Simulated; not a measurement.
Hg: single-point calculation

System: Hg (P2₁/m, 2 atoms in the cell).
Method: DFT PBEsol, scalar-relativistic, plane waves, PAW, no spin polarisation.

The structure derives from a Materials Project entry.

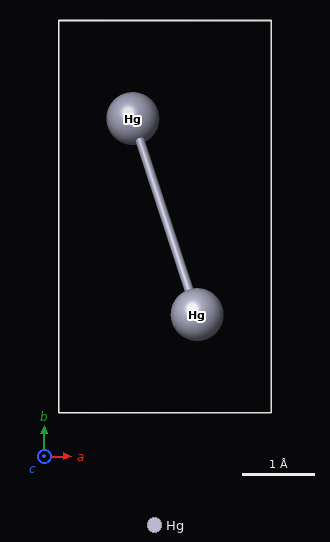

**Figure 1.** The structure (ball-and-stick view of the cell of the calculation, along the c axis). Near neighbours in the crystal (not all of them lie inside the picture): Hg has 12 Hg at 3.31 to 3.48 Å.

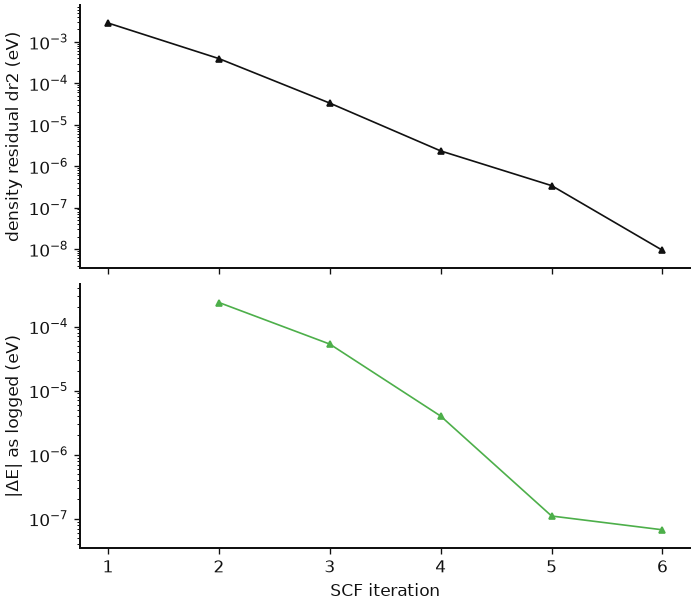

**Figure 2.** Convergence of the self-consistent field: density residual dr2 and size of the energy change against the SCF iteration. The residual falls at every step.

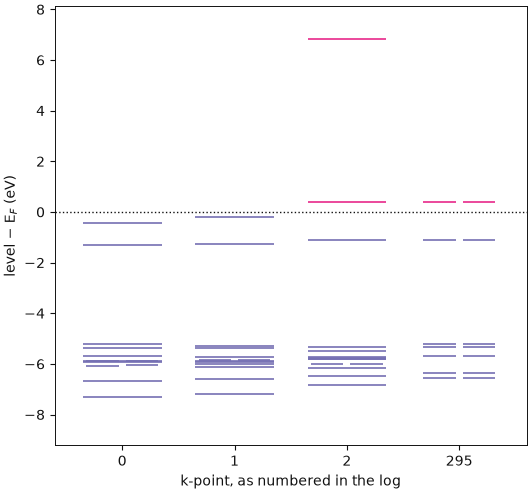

**Figure 3.** Kohn–Sham levels near the Fermi level (dotted) at the few k-points that the log prints; levels within 0.02 eV of each other stand side by side. The system is metallic on the full mesh.

The input that produced these results follows, with the program's output.

### Input
```yaml
crystal:
  lattice:
    - [3.4133030269, 0.0, 0.0]
    - [0.0, 5.49912714, 0.0]
    - [-1.6998547957, 0.0, 3.0241256614]
  atoms:
    - { symbol: Hg, position: [0.65155969, 0.25, 0.80422816] }
    - { symbol: Hg, position: [0.34844031, 0.75, 0.19577184] }
basis:
  ecutwfc: 420
  fft_grid_basis: typed
kpoints:
  mp_grid: { grid: [12, 6, 12] }
hamiltonian:
  xc: pbesol
  pseudopotentials: { kind: paw }
scf:
  occupations: { method: gaussian, width: 0.05 }
output:
  forces: true
  stress: true
  eigenvalues: true
  bader: true
  write_density: true
  volumetric_format: npy
```

Launched with:
```bash
dft run input.yaml --threads 1 --pin off --max-ram 2560MiB --backend cpu --events-out ev --progress --plain --runs-dir out
```

### What the program printed
```
Engine: dft, aarch64-unknown-linux-gnu
Pseudopotentials: kind: paw
Pseudopotential: Hg, paw, valence charge 20, recommended cutoff 420 eV (normal), Hg.paw
Functional definition: PBEsol
  exchange = pbesol_x
  correlation = pbesol_c
Crystal: 2 atoms, lattice volume = 56.763 Å³
Basis set: ecut = 420 eV, 1105 PW (Γ), exchange–correlation on 48×80×48 points (8 copies of the dense FFT grid, shifted against one another)
Bands: 24, of which v1, the nominal top of the filled ones, is band 20 counted from 1 (19 counted from 0)
Symmetry: 4 space group operations
Space group: P21/m (ITA 11), of the structure as read, at distance tolerance 3.8e-5 Å
k-points: 296 of 864
Non-local potential: Hg, projectors of the file, l = 0: 3, l = 1: 2, l = 2: 2, l = 3: 1
PAW form: soft (Blöchl's): semilocal exchange-correlation on the pseudo side does not see the compensation charge
PAW frozen core: Hg, regenerated for the run's functional, and the local potential with it (the file was generated under x = pbe(κ = 0.804, μ = 0.2195149727645171), c = pbe(β = 0.06672455060314922))
PAW one-centre angular grid: Hg, 590 points (default); XC on 64 Gauss nodes
Initial density: superposition of atomic densities (neutral atoms: chi_scale 0, normalization atom), corrected by the library's trained network
Initial wavefunctions: pseudopotential atomic-orbital guess
Functional: x = pbesol(κ = 0.804, μ = 0.12345679012345678), c = pbesol(β = 0.046)
SCF iter   1: F=—  HF=-27335.884772 eV  |F-HF|=—  |Δ(HF+E_count)|=         —  Δρ=2.81e-3  dr2=2.85e-3  ethr=1.77e-3  ⟨swp⟩=5.9  Hψ=27099  notcnv=0
preconditioner: auto → Kerker (q_TF=auto, 2.574 Å⁻¹)  [metal: Δε(μ)=0.013 eV  Ē_g=10.399 eV  σ=0.050 eV  W_gap=0.14  n_scr=22 (ndim 8)  ℏωp=24.1 eV  f_vac=0.009  D(μ)=0.23/eV (n_scr^D=0)]
SCF iter   2: F=—  HF=-27335.885010 eV  |F-HF|=—  |Δ(HF+E_count)|=   2.37e-4  Δρ=1.28e-3  dr2=3.94e-4  ethr=7.13e-6  ⟨swp⟩=2.1  Hψ=12950  notcnv=0
SCF iter   3: F=—  HF=-27335.884957 eV  |F-HF|=—  |Δ(HF+E_count)|=   5.31e-5  Δρ=3.79e-4  dr2=3.32e-5  ethr=9.85e-7  ⟨swp⟩=2.0  Hψ=10628  notcnv=0
SCF iter   4: F=—  HF=-27335.884961 eV  |F-HF|=—  |Δ(HF+E_count)|=   3.99e-6  Δρ=5.45e-5  dr2=2.33e-6  ethr=8.30e-8  ⟨swp⟩=2.7  Hψ=10688  notcnv=0
SCF iter   5: F=—  HF=-27335.884961 eV  |F-HF|=—  |Δ(HF+E_count)|=   1.10e-7  Δρ=2.45e-5  dr2=3.39e-7  ethr=5.82e-9  ⟨swp⟩=2.0  Hψ=10653  notcnv=0
SCF iter   6: F=-27335.884961 eV  HF=-27335.884961 eV  |F-HF|=1.60e-10  |Δ(HF+E_count)|=   6.70e-8  Δρ=4.01e-6  dr2=9.31e-9  ethr=2.50e-10  ⟨swp⟩=4.4  Hψ=24706  notcnv=0
SCF 1 converged in 6 iterations: F = -27335.884961 eV  dr2 = 9.31e-9
  greatest PAW one-centre occupation: 1.000 electrons in one spin orbital (limit 2), on the Hg atom at site 1 (counted from 0), in its partial waves of l = 0
SCF converged after 6 iterations
Free energy (F): -27335.884961 eV
Harris-Foulkes:  -27335.884961 eV  (|F-HF|=1.60e-10)
Internal energy: -27335.884678 eV  (E = F + TS)
E sigma→0 (E₀):  -27335.884819 eV
Entropy (-TS):   -0.000282 eV (-0.141 meV/atom)
Fermi energy:    10.919346 eV
--- Per-component energies (eV) ---
  E_band       = -895.501952
  E_kinetic    = 1208.703044
  E_local      = -5568.503571  (includes V_loc(G=0)·N_el)
  E_nonlocal   = 153.398373
  E_hartree    = 2362.934451
  E_xc         = -436.818698
  E_vxc        = -521.808130  (∫ρ·V_xc dr)
  E_paw        = -19603.704123  (= ΣΔE_a)
  E_vpaw       = -893.157650  (= ΣTr[D̂ρ^β])
  E_aug_tail   = 0.001791  (compensation charges beyond the density's cutoff)
  E_ewald      = -5452.553248
  E_core_change = 0.657303  (= ΣΔE_core)
  E_smearing   = -0.000282  (= −TS)
  E_closure    = 0.000000  (closes the sum)
  Σ components = -27335.884961   (vs F -27335.884961, Δ=0.00e0)
--- Forces (eV/Å), atoms counted from 1 ---
  atom   1  Hg     0.00057772     0.00000000     0.00167026
  atom   2  Hg    -0.00057772     0.00000000    -0.00167026
  max |Σ_I F_I| component: 0.00e0 eV/Å
--- Stress (GPa, compression-positive) ---
       -2.561667       0.000000      -0.004887
        0.000000      -2.580837       0.000000
       -0.004887       0.000000      -2.408758
  P = ⅓ Tr σ = -2.5171 GPa (-25.171 kbar)
--- Band table (eV; the first three rows and the last of 296) ---
  k-point 0: bands = ["-103.0642", "-103.0637", "-51.4631", "-51.4501", "-51.4467", "-51.4461", "-51.4460", "-51.4449", "3.6011", "4.2479", "4.8502", "4.8610", "4.9776", "5.0150", "5.0350", "5.0421", "5.2134", "5.5424", "5.6924", "9.6087", "10.4839", "21.4009", "22.4483", "23.4566"]
  k-point 1: bands = ["-103.0641", "-103.0637", "-51.4627", "-51.4507", "-51.4470", "-51.4466", "-51.4463", "-51.4450", "3.7286", "4.3045", "4.7884", "4.9036", "4.9897", "5.0178", "5.0584", "5.0778", "5.1817", "5.5624", "5.6184", "9.6597", "10.7038", "20.0276", "21.6398", "22.9617"]
  k-point 2: bands = ["-103.0641", "-103.0637", "-51.4617", "-51.4522", "-51.4485", "-51.4476", "-51.4470", "-51.4452", "4.0780", "4.4234", "4.7486", "4.9117", "4.9143", "5.1088", "5.1290", "5.1647", "5.1899", "5.4464", "5.6039", "9.8262", "11.3143", "17.7358", "20.4472", "21.7516"]
  k-point 295: bands = ["-103.0637", "-103.0637", "-51.4597", "-51.4597", "-51.4515", "-51.4515", "-51.4496", "-51.4496", "4.3480", "4.3480", "4.5790", "4.5790", "5.2153", "5.2153", "5.6048", "5.6048", "5.7040", "5.7040", "9.8045", "9.8045", "11.3217", "11.3217", "19.0944", "19.0944"]
--- Bader charges: 2 sites ---
  site symbol  charge [e]  shift [e]
     0     Hg      0.0000     0.0000
     1     Hg      0.0000     0.0000
  estimated error of the sums over rays = 2.3e-5 e
```

### Results in brief

```csv
quantity,value
outcome,converged
space group (tolerance 0.01 Å),P2₁/m (11)
electrons treated,40
free energy,−27335.8850 eV
Fermi energy,10.919 eV
gap on the k-point mesh,none (metallic)
pressure,−2.52 GPa
largest force (length of the vector),0.002 eV/Å
hardware,"1 thread of Arm Neoverse N1, 98 GiB of memory available, shared host"
wall time,43 s
peak memory,0.51 GiB
```

Spin–orbit coupling is left out, which matters for Hg.
